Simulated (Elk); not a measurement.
**Run report: MnCo, single-point calculation**

MnCo (2 atoms in the cell), computed with DFT, PBEsol, all-electron APW+lo, Dirac cores, scalar-relativistic bands; ground state, spin-polarised (Elk 11.2.3 (patched build)).

The structure derives from a Materials Project entry. It belongs to a series of runs on one base structure; here: swidth = 0.01.

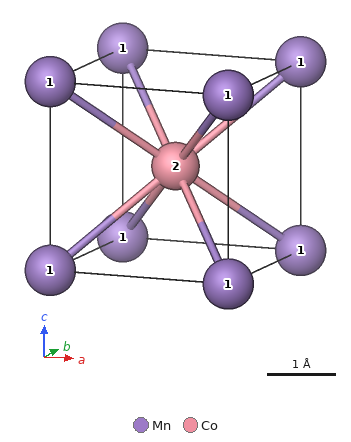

**Figure 1.** The structure (ball-and-stick view of the cell of the calculation, seen slightly off an axis; atoms are numbered from 1 in the order of the input). Near neighbours in the crystal (not all of them lie inside the picture): Mn has 8 Co at 2.47 Å; Co has 8 Mn at 2.47 Å.

The input (elk.in):
```
tasks
  0

xctype
  22

spinpol
  .true.

reducebf
  0.5

rgkmax
  7.5

gmaxvr
  14.0

lmaxapw
  9

lmaxo
  7

lmaxi
  2

nrmtscf
  1.5

lradstp
  4

nempty
  5

epspot
  1e-06

epsengy
  0.0001

maxscl
  150

swidth
  0.01

sppath
  './'

avec
  5.39252246923 0.00000000000 0.00000000000
  0.00000000000 5.39252246923 0.00000000000
  0.00000000000 0.00000000000 5.39252246923

atoms
  2
  'Mn.in'
  1
  0.000000000000 0.000000000000 0.000000000000   0.000 0.000 -0.500
  'Co.in'
  1
  0.500000000000 0.500000000000 0.500000000000   0.000 0.000 -0.500

ngridk
  10 10 10
```

Machine: 2 threads of Arm Neoverse N1, 54 GiB of memory available, shared host.

Launch command:
```bash
OMP_NUM_THREADS=2 elk
```

Standard output:
```
┌─────────────────────────────────┐
│ Elk code version 11.2.3 started │
└─────────────────────────────────┘

Info(readinput): the functional depends on the density's gradient
 twice the muffin-tin radial points are taken where nrmtscf is not given

┌──────────────────┐
│ Current task : 0 │
└──────────────────┘

Warning(init1): few empty states an atom for a second variation :    5.000000000
 they are its basis, with spin, DFT+U, afieldc (12 by default), in Hartree-Fock and RDMFT; 30 and more for pressures

Warning(gndstate): core states of species 2 leak from the muffin-tin :   0.1803578209E-02

┌──────────────────┐
│ Elk code stopped │
└──────────────────┘
```

INFO.OUT (set-up, first and last loops):
```
┌─────────────────────────┐
│ Elk code version 11.2.3 │
└─────────────────────────┘

All units are atomic (Hartree, Bohr, etc.)

┌─────────────────────────────────────────────────┐
│ Ground-state run starting from atomic densities │
└─────────────────────────────────────────────────┘

Lattice vectors :
   5.392522469       0.000000000       0.000000000
   0.000000000       5.392522469       0.000000000
   0.000000000       0.000000000       5.392522469

Reciprocal lattice vectors :
   1.165166273       0.000000000       0.000000000
   0.000000000       1.165166273       0.000000000
   0.000000000       0.000000000       1.165166273

Unit cell volume      :    156.8107710
Brillouin zone volume :    1.581844231

Muffin-tin inner radius fraction :   0.1000000000E-01

Nuclei treated as point charges

Species : 1 (Mn)
 parameters loaded from : Mn.in
 name : manganese
 nuclear charge    :   -25.00000000
 electronic charge :    25.00000000
 atomic mass :    100145.9370
 muffin-tin radius :    2.140000000
 number of radial points in muffin-tin :    749
 inner part over the whole radius :   0.9317102435E-02
 number on inner part of muffin-tin    :    529
 approximate nuclear radius :   0.7074591925E-04
 number of mesh points to nuclear radius :    264
 atomic positions (lattice), magnetic fields (Cartesian) :
  1 :   0.00000000  0.00000000  0.00000000    0.00000000  0.00000000 -0.50000000

Species : 2 (Co)
 parameters loaded from : Co.in
 name : cobalt
 nuclear charge    :   -27.00000000
 electronic charge :    27.00000000
 atomic mass :    107428.6517
 muffin-tin radius :    2.140000000
 number of radial points in muffin-tin :    749
 inner part over the whole radius :   0.9212246549E-02
 number on inner part of muffin-tin    :    529
 approximate nuclear radius :   0.7243775530E-04
 number of mesh points to nuclear radius :    266
 atomic positions (lattice), magnetic fields (Cartesian) :
  1 :   0.50000000  0.50000000  0.50000000    0.00000000  0.00000000 -0.50000000

Total number of atoms per unit cell :    2
Total muffin-tin volume :    82.10316990
 ratio of muffin-tin to unit cell volume :   0.5235811889

Spin treatment :
 spin-polarised
 global magnetic field (Cartesian) :    0.000000000       0.000000000       0.000000000
 collinear magnetisation in z-direction

Number of Bravais lattice symmetries :   48
Number of crystal symmetries         :   48
Crystal has inversion symmetry
Real symmetric eigensolver will be used

k-point grid :     10    10    10
k-point offset :    0.000000000       0.000000000       0.000000000
k-point set is reduced with full crystal symmetry group
Total number of k-points :       56

Muffin-tin radius times maximum |G+k| :    7.500000000
 using average radius
Maximum |G+k| for APW functions       :    3.504672897
Maximum (1/2)|G+k|²                   :    6.141366058
Maximum |G| for potential and density :    14.00000000
Constant for pseudocharge density :    7
 order of it for each species :   14  14
 order of it for pair densities of each species (exact exchange by exxq0 0: 15) :   11  11
Radial integration step length :    4

G-vector grid sizes :     25    25    25
Number of G-vectors :     7153

Maximum angular momentum used for
 APW functions            :    9
 outer part of muffin-tin :    7
 inner part of muffin-tin :    2

Total nuclear charge    :   -52.00000000
Total core charge       :    22.00000000
Total valence charge    :    30.00000000
Total excess charge     :    0.000000000
Total electronic charge :    52.00000000

Effective Wigner radius, rₛ :   0.8962475450

Number of empty states         :     10
Total number of valence states :     52
Total number of core states    :     22

Third-order local-orbitals added for an l without core states : T
Total number of local-orbitals :     45

Exchange-correlation functional :     22     0     0
 PBEsol, Phys. Rev. Lett. 100, 136406 (2008)
 gradient requirement :    1
 generalised gradient approximation (GGA)

Smearing type :    3
 Fermi-Dirac
Smearing width :   0.1000000000E-01
Effective electronic temperature (K) :    3157.750248

Mixing type :    3
 Broyden mixing, J. Phys. A: Math. Gen. 17, L317 (1984)

Kohn-Sham potential initialised from atomic data

┌──────────────────────────────┐
│ Self-consistent loop started │
└──────────────────────────────┘

┌─────────────────┐
│ Loop number : 1 │
└─────────────────┘

Energies :
 Fermi                       :     0.26240772261651
 sum of occupied eigenvalues :     -1476.4534782872
 electron kinetic            :      2579.6963149495
 core electron kinetic       :      2329.9719002495
 Coulomb                     :     -5020.5667147112
 Coulomb potential           :     -3915.5392115568
 nuclear-nuclear             :     -456.58728171646
 electron-nuclear            :     -5229.1735137120
 Hartree                     :      665.19408071729
 Madelung                    :     -3062.7971089328
 xc potential                :     -140.39326970656
 xc effective B-field        :    -0.17598769002414
 external B-field            :      0.0000000000000
 exchange                    :     -106.48705250170
 correlation                 :     -2.7542141280224
 electron entropic           :    -0.19540320224536E-01
 total energy                :     -2550.1312067116
 (external B-field energy excluded from total)

Charges :
 core                        :    22.00000000
 valence                     :    30.00000000
 interstitial                :    3.302936294
 muffin-tins (core leakage)
  species : 1 (Mn)
   atom 1                    :    23.09187664     ( -0.7482271513E-06)
  species : 2 (Co)
   atom 1                    :    25.60518707     (  0.1877474503E-02)
 total in muffin-tins        :    48.69706371
 total calculated charge     :    51.99780400
 total charge                :    52.00000000
 error                       :   0.2195998798E-02

Moments :
 interstitial                :   0.4279773871E-01
 muffin-tins
  species : 1 (Mn)
   atom 1                    :    2.228010543
  species : 2 (Co)
   atom 1                    :    1.874963139
 total in muffin-tins        :    4.102973681
 total moment                :    4.145771420

[... loops left out ...]

┌──────────────────┐
│ Loop number : 29 │
└──────────────────┘

Energies :
 Fermi                       :     0.34517522990439
 sum of occupied eigenvalues :     -1472.7636293903
 electron kinetic            :      2584.4352457650
 core electron kinetic       :      2330.2555092637
 Coulomb                     :     -5024.6002377030
 Coulomb potential           :     -3913.6166286827
 nuclear-nuclear             :     -456.58728171646
 electron-nuclear            :     -5239.2684347792
 Hartree                     :      671.25547879262
 Madelung                    :     -3067.7919233617
 xc potential                :     -143.41573384839
 xc effective B-field        :    -0.16653848164151
 external B-field            :      0.0000000000000
 exchange                    :     -106.86838414411
 correlation                 :     -2.7556070126219
 electron entropic           :    -0.21030704024628E-01
 total energy                :     -2549.8100137988
 (external B-field energy excluded from total)

Charges :
 core                        :    22.00000000
 valence                     :    30.00000000
 interstitial                :    3.074495299
 muffin-tins (core leakage)
  species : 1 (Mn)
   atom 1                    :    23.29207824     ( -0.7482308799E-06)
  species : 2 (Co)
   atom 1                    :    25.63342646     (  0.1803578209E-02)
 total in muffin-tins        :    48.92550470
 total calculated charge     :    51.99784695
 total charge                :    52.00000000
 error                       :   0.2153050155E-02

Moments :
 interstitial                :   0.6781993096E-01
 muffin-tins
  species : 1 (Mn)
   atom 1                    :    2.542815848
  species : 2 (Co)
   atom 1                    :    1.221983549
 total in muffin-tins        :    3.764799397
 total moment                :    3.832619328

┌──────────────────────────────┐
│ Self-consistent loop stopped │
└──────────────────────────────┘

Warning : core states of species 2 leak from the muffin-tin :   0.1803578209E-02

Wrote STATE.OUT
```

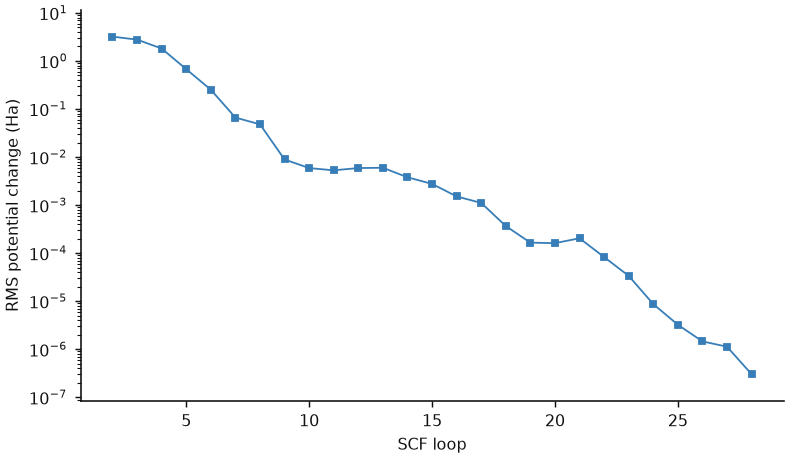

**Figure 2.** Convergence of the self-consistent field: RMS potential change against the SCF loop. The residual falls almost steadily, with no more than small rises.

Key numbers:

```csv
quantity,value
outcome,converged
space group (tolerance 0.01 Å),Pm-3m (221)
total energy,−2549.810014 hartree
Fermi energy,0.345175 hartree
wall time,69 s (CPU time 2.3 min)
peak memory,0.07 GiB
```

Settings chosen away from the usual ones: swidth = 0.01. These settings are looser than, or depart from, a standard set-up, so the numbers are not reference values for this system. The electronic state found may not be the lowest one. Warnings of the run: few empty states an atom for a second variation :    5.000000000 they are its basis, with spin, DFT+U, afieldc (12 by default), in Hartree-Fock and RDMFT; 30 and more for pressures; core states of species 2 leak from the muffin-tin.
